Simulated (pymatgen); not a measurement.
# X-ray and neutron powder patterns of BaFeO₃

BaFeO₃ (space group Pm3̄m, No. 221); a = 4.020 Å. Both patterns were computed from this one structure by kinematic theory, for Co Kα₁ radiation (1.7890 Å) and neutrons of 2.41 Å (nuclear scattering alone). The axis Q = 4π sin θ/λ doesn’t depend on the wavelength, so lines of the same planes stand at the same place.

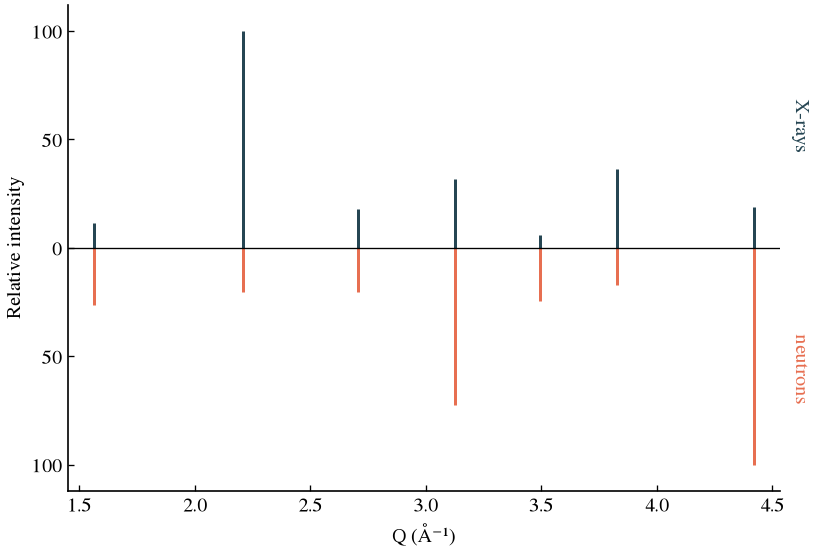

In the range that both cover, (110) (d = 2.843 Å) is the strongest line with X-rays and (220) (d = 1.421 Å) with neutrons. (220) goes from 19 % with X-rays to 100 % with neutrons. (110) goes from 100 % with X-rays to 20 % with neutrons. X-rays scatter from electrons, so Ba with 56 of them outweighs O with 8, and the atoms' scattering falls off towards high Q. Neutrons scatter from nuclei, without such a fall-off, and with scattering lengths that have nothing to do with the number of electrons: 5.1 fm for Ba, 9.4 fm for Fe and 5.8 fm for O. The X-ray pattern was computed with B factors of 0.2 to 0.4 Å², the neutron pattern with B factors of 0.5 to 0.9 Å². Both patterns are scaled to their strongest line in the range shown; lines under about 0.5 % are missing.

Measured cost of the runs behind these results (pymatgen, BaFeO3), all on 1 thread of Arm Neoverse V2, shared host:

| run | wall time |
| --- | --- |
| X-ray powder pattern | 1.4 s |
| neutron powder pattern | 1.3 s |
